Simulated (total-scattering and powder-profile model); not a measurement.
# How small crystallites broaden the lines of SrMnSbF

SrMnSbF in the tetragonal space group P4/nmm, with a = 4.452 Å and c = 9.604 Å (computed by DFT). The lines were simulated for Cu Kα₁ and Kα₂ radiation with everything equal but the crystallites: large ones, ones of 30 nm and 20 nm, and ones with a microstrain of 0.2 %. The left panel shows the shape that the simulation gives one line, without its neighbours; the right one shows the widths of all lines. All widths are those of the Kα₁ line alone; the Kα₂ line beside it widens the peak that is measured.

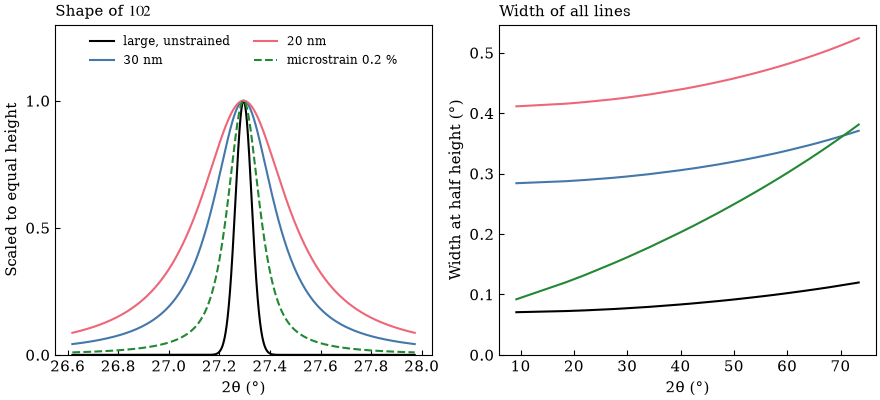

(102) at 27.3° is 0.076° wide for large, unstrained crystallites, which is the instrument's share, and 0.423° for crystallites of 20 nm. Scherrer's formula D = 0.9λ/(β cos θ), with the difference of 0.347° as β, gives 24 nm against the 20 nm put in; the two widths don't simply add, since the instrument's part is Gaussian and that of the size Lorentzian. Microstrain, a spread of the lattice constants, broadens lines by 4ε tan θ and so acts most at high angles (0.092° to 0.381° wide over this range at 0.2 %), while the size broadens them by 1/cos θ, nearly evenly at low angles. That difference tells the two apart. The run says nothing on whether this crystal structure is the stable one.
